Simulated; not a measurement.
**LiBr+ (doublet): from Hartree-Fock to the top rungs at distance Br1–Li2 = 4.597 Å, cc-pVDZ**

How much of the correlation energy of LiBr+ (doublet) does each wave-function method recover here?

Program: an electronic-structure code, Gaussian basis. Level of theory: cc-pVDZ, core rule «outside noble gas», up to 15 orbitals frozen. These are calculated values, not measurements.

Plan: UHF; CCSD(T) on ROHF; CCSD(T) on UHF; BCCD(T) on ROHF; CISD; CCSDT(Q) on ROHF; CCSDT(Q) on UHF; CASSCF and MRCISD+Q, 3 electrons in 3 orbitals; CASSCF and NEVPT2, 3 electrons in 3 orbitals; Full CI.

67 further runs of the same task are left out: 52 for a known fault of the program, 10 that didn't finish, 5 set aside as unsound or not needed.

## Step 1: The system

The geometry derives from a PBE0/def2-TZVP stationary point (not a proven minimum). One bond is set to the value named and the two fragments are kept rigid. No spin-orbit coupling is included. The filled d shell of Br may be among the frozen orbitals whatever the setting's name suggests; the logs give the count.

2 atoms, charge 1, spin multiplicity 2.

Atoms are counted from 1 here; the program's logs count them from 0.

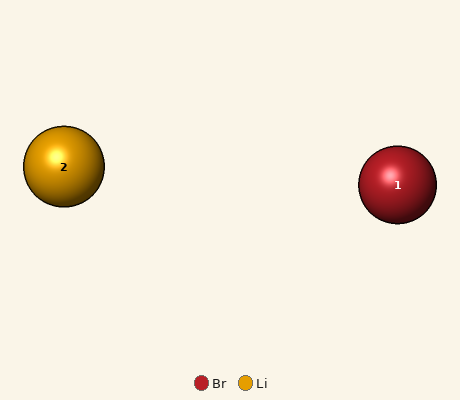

The structure; bromine red, lithium amber; atoms are numbered from 1 in the order of the file.

In the tables R marks a restricted open-shell determinant and U an unrestricted one; 'pair' is the active space of 3 electrons in 3 orbitals; energies count from the table's Hartree-Fock row.

## Step 2: UHF

Contents of in.yaml:

```yaml
crystal:
  periodic: [false, false, false]
  atoms:
    - {symbol: Br, position_ang: [0.000000, 0.000000, 0.000000]}
    - {symbol: Li, position_ang: [0.000000, 0.000000, 4.597000]}
basis:
  gaussian: {orbitals: cc-pVDZ}
total_charge: 1
magnetization: {spin_polarized: true, initial_magnetization: 1}
hamiltonian: {xc: hf}
output: {orbitals: {seedname: orbitals}}
```

Command:

```console
dft run in.yaml --threads 1 --pin off --events-out ev --progress --plain --max-ram 2393MiB
```

Standard output:

```text
Functional definition: HF
  name "HF"
  cite "Fock, Z. Phys. 61, 126 (1930) doi:10.1007/BF01340294"
  parent pbe
  exchange = exact_x
  correlation = 0
445 factors; integrals over basis functions are off by at most 5.3e-4 eV
mean field evaluation 1: about -70194.0132 eV, gradient 1.1e1 eV
mean field evaluation 2: about -70194.0158 eV, gradient 1.1e1 eV
mean field evaluation 4: about -70194.7205 eV, gradient 5.2e-1 eV
mean field evaluation 8: about -70194.7236 eV, gradient 4.9e-4 eV
mean field evaluation 16: about -70194.6534 eV, gradient 1.7e-1 eV
mean field evaluation 32: about -70194.5646 eV, gradient 5.5e-2 eV
mean field evaluation 64: about -70194.7236 eV, gradient 5.4e-6 eV
mean field -70194.72363670 eV, -2579.6085139561 hartree, gradient 5.4e-6 eV, S^2 0.755761; 4 other end points of the search recorded, 0 dependent functions left out
reference -70194.72363670 eV, -2579.6085139561 hartree; 19, 18 occupied and 22, 23 virtual orbitals, 445 factors
Total energy: -70194.72363670 eV, -2579.6085139561 hartree
```

Run time: 0.9 s. Hardware: 1 thread of Arm Neoverse V1, shared host.

From the report: ⟨S²⟩ of the determinant 0.756 (pure doublet: 0.75).

## Step 3: CCSD(T) on ROHF

Contents of in.yaml:

```yaml
crystal:
  periodic: [false, false, false]
  atoms:
    - {symbol: Br, position_ang: [0.000000, 0.000000, 0.000000]}
    - {symbol: Li, position_ang: [0.000000, 0.000000, 4.597000]}
basis:
  gaussian: {orbitals: cc-pVDZ}
total_charge: 1
magnetization: {spin_polarized: false, initial_magnetization: 1}
correlation: {method: ccsd_t, electrons: outside_noble_gas}
output: {forces: true}
```

Same command.

Standard output, shortened:

```text
Functional definition: HF
  name "HF"
  cite "Fock, Z. Phys. 61, 126 (1930) doi:10.1007/BF01340294"
  parent pbe
[...]
445 factors; integrals over basis functions are off by at most 5.3e-4 eV
[...]
mean field -70194.62855226 eV, -2579.6050196674 hartree, gradient 4.4e-6 eV, S^2 0.750000; 9 other end points of the search recorded, 0 dependent functions left out
[...]
determinant -70194.62855226 eV, -2579.6050196674 hartree, with singles and doubles -70197.62700963 eV, -2579.7152109434 hartree
determinant -70194.47122336 eV, -2579.5992379372 hartree, with singles and doubles -70197.47185439 eV, -2579.7095090936 hartree
determinant -70194.62855226 eV, -2579.6050196674 hartree, with singles and doubles -70197.62846941 eV, -2579.7152645895 hartree
determinant -70194.47122336 eV, -2579.5992379372 hartree, with singles and doubles -70197.47294990 eV, -2579.7095493525 hartree
15 core orbitals not correlated: weight in the atoms' cores, before any rotation towards them, 1.000 or more for the frozen orbitals, at most 0.000 for the correlated occupied ones
reference -70194.62855226 eV, -2579.6050196674 hartree; 4, 3 occupied and 22, 23 virtual orbitals, 445 factors
second order -2.56511722 eV of doubles, -0.06487290 eV of singles
cycle   1  -2.99991709 eV  change    6.6e-8 eV  update   9.7e-7
[...]
cycle   4  -2.99991706 eV  change   -2.2e-8 eV  update   6.9e-8
perturbative correction -0.02578489 eV, -0.0009475772 hartree
[...]
Total energy: -70197.65425421 eV, -2579.7162121630 hartree
Atom 0 at     0.000000     0.000000     0.000000 Å, force     0.000000     0.000000     0.106600 eV/Å
Atom 1 at     0.000000     0.000000     4.597000 Å, force    -0.000000    -0.000000    -0.106600 eV/Å
Dipole moment:    -0.000000    -0.000000     4.111211 e Å
```

Run time: 3.3 s. Hardware: 1 thread of Arm Neoverse V1, shared host.

From the report: correlation -3.0257 eV; T1 0.011; largest double amplitude 0.05.

## Step 4: CCSD(T) on UHF

Changes to in.yaml since step 3:

```diff
@@ -8,3 +8,3 @@
 total_charge: 1
-magnetization: {spin_polarized: false, initial_magnetization: 1}
+magnetization: {spin_polarized: true, initial_magnetization: 1}
 correlation: {method: ccsd_t, electrons: outside_noble_gas}
```

The command is unchanged.

Standard output, shortened:

```text
Functional definition: HF
  name "HF"
  cite "Fock, Z. Phys. 61, 126 (1930) doi:10.1007/BF01340294"
  parent pbe
[...]
445 factors; integrals over basis functions are off by at most 5.3e-4 eV
[...]
mean field -70194.72363670 eV, -2579.6085139561 hartree, gradient 2.6e-6 eV, S^2 0.755761; 9 other end points of the search recorded, 0 dependent functions left out
determinant -70194.72363670 eV, -2579.6085139561 hartree, with singles and doubles -70197.63133308 eV, -2579.7153698274 hartree
determinant -70194.56466704 eV, -2579.6026719288 hartree, with singles and doubles -70197.47584535 eV, -2579.7096557586 hartree
determinant -70194.72363670 eV, -2579.6085139561 hartree, with singles and doubles -70197.63261186 eV, -2579.7154168214 hartree
determinant -70194.56466704 eV, -2579.6026719288 hartree, with singles and doubles -70197.47704021 eV, -2579.7096996690 hartree
15 core orbitals not correlated: weight in the atoms' cores, before any rotation towards them, 1.000 or more for the frozen orbitals, at most 0.000 for the correlated occupied ones
reference -70194.72363670 eV, -2579.6085139561 hartree; 4, 3 occupied and 22, 23 virtual orbitals, 445 factors
second order -2.52155413 eV of doubles, -0.00000000 eV of singles
cycle   1  -2.90897517 eV  change   -8.4e-9 eV  update   3.2e-6
[...]
cycle   6  -2.90897515 eV  change    1.0e-8 eV  update   3.7e-8
perturbative correction -0.02407963 eV, -0.0008849100 hartree
[...]
Total energy: -70197.65669148 eV, -2579.7163017311 hartree
Atom 0 at     0.000000     0.000000     0.000000 Å, force    -0.000000     0.000000     0.106602 eV/Å
Atom 1 at     0.000000     0.000000     4.597000 Å, force    -0.000000    -0.000000    -0.106602 eV/Å
Dipole moment:    -0.000000    -0.000000     4.111219 e Å
```

It took 3 s on 1 thread of Arm Neoverse V1, shared host.

From the report: ⟨S²⟩ of the determinant 0.756 (pure doublet: 0.75); correlation -2.9331 eV; T1 0.005; largest double amplitude 0.05.

## Step 5: BCCD(T) on ROHF

Contents of in.yaml:

```yaml
crystal:
  periodic: [false, false, false]
  atoms:
    - {symbol: Br, position_ang: [0.000000, 0.000000, 0.000000]}
    - {symbol: Li, position_ang: [0.000000, 0.000000, 4.597000]}
basis:
  gaussian: {orbitals: cc-pVDZ}
total_charge: 1
magnetization: {spin_polarized: false, initial_magnetization: 1}
correlation: {method: bccd_t, electrons: outside_noble_gas}
```

The command is unchanged.

Standard output, shortened:

```text
Functional definition: HF
  name "HF"
  cite "Fock, Z. Phys. 61, 126 (1930) doi:10.1007/BF01340294"
  parent pbe
[...]
445 factors; integrals over basis functions are off by at most 5.3e-4 eV
[...]
mean field -70194.62855226 eV, -2579.6050196674 hartree, gradient 4.4e-6 eV, S^2 0.750000; 9 other end points of the search recorded, 0 dependent functions left out
[...]
determinant -70194.62855226 eV, -2579.6050196674 hartree, with singles and doubles -70197.62700963 eV, -2579.7152109434 hartree
determinant -70194.47122336 eV, -2579.5992379372 hartree, with singles and doubles -70197.47185439 eV, -2579.7095090936 hartree
determinant -70194.62855226 eV, -2579.6050196674 hartree, with singles and doubles -70197.62846941 eV, -2579.7152645895 hartree
determinant -70194.47122336 eV, -2579.5992379372 hartree, with singles and doubles -70197.47294990 eV, -2579.7095493525 hartree
15 core orbitals not correlated: weight in the atoms' cores, before any rotation towards them, 1.000 or more for the frozen orbitals, at most 0.000 for the correlated occupied ones
reference -70194.62855226 eV, -2579.6050196674 hartree; 4, 3 occupied and 22, 23 virtual orbitals, 445 factors
second order -2.56511722 eV of doubles, -0.06487290 eV of singles
cycle   1  -3.00132139 eV  change   -1.4e-3 eV  update   6.5e-4
[...]
cycle   5  -3.00100734 eV  change   -2.2e-6 eV  update   7.6e-6
perturbative correction -0.02482782 eV, -0.0009124057 hartree
Total energy: -70197.65438742 eV, -2579.7162170584 hartree
```

Run time: 2.6 s. Hardware: 1 thread of Arm Neoverse V1, shared host.

From the report: correlation -3.0258 eV; largest double amplitude 0.05.

## Step 6: CISD

Changes to in.yaml since step 5:

```diff
@@ -9,2 +9,2 @@
 magnetization: {spin_polarized: false, initial_magnetization: 1}
-correlation: {method: bccd_t, electrons: outside_noble_gas}
+correlation: {active_space: {ras: {orbitals: [3, 1, 22], electrons: 7, max_holes: 2, max_particles: 2}, fixed_orbitals: true}}
```

Same command.

Standard output:

```text
Functional definition: HF
  name "HF"
  cite "Fock, Z. Phys. 61, 126 (1930) doi:10.1007/BF01340294"
  parent pbe
  exchange = exact_x
  correlation = 0
445 factors; integrals over basis functions are off by at most 5.3e-4 eV
mean field evaluation 1: about -70194.0337 eV, gradient 1.4e1 eV
mean field evaluation 2: about -70194.0358 eV, gradient 1.4e1 eV
mean field evaluation 4: about -70194.6273 eV, gradient 3.4e-1 eV
mean field evaluation 8: about -70194.6286 eV, gradient 4.4e-4 eV
mean field evaluation 16: about -70194.6286 eV, gradient 1.1e-6 eV
mean field evaluation 32: about -70194.4850 eV, gradient 2.2e-1 eV
mean field evaluation 64: about -70194.4712 eV, gradient 3.2e-6 eV
mean field -70194.62855226 eV, -2579.6050196674 hartree, gradient 4.4e-6 eV, S^2 0.750000; 9 other end points of the search recorded, 0 dependent functions left out
reference -70194.62855226 eV, -2579.6050196674 hartree; 19, 18 occupied and 22, 23 virtual orbitals, 445 factors
state -70197.54179442 eV, -2579.7120793421 hartree
Total energy: -70197.54179442 eV, -2579.7120793421 hartree
```

Wall time 1.5 s (1 thread of Arm Neoverse V1, shared host).

From the report: 3,204 determinants.

[end of part 1 of 2]
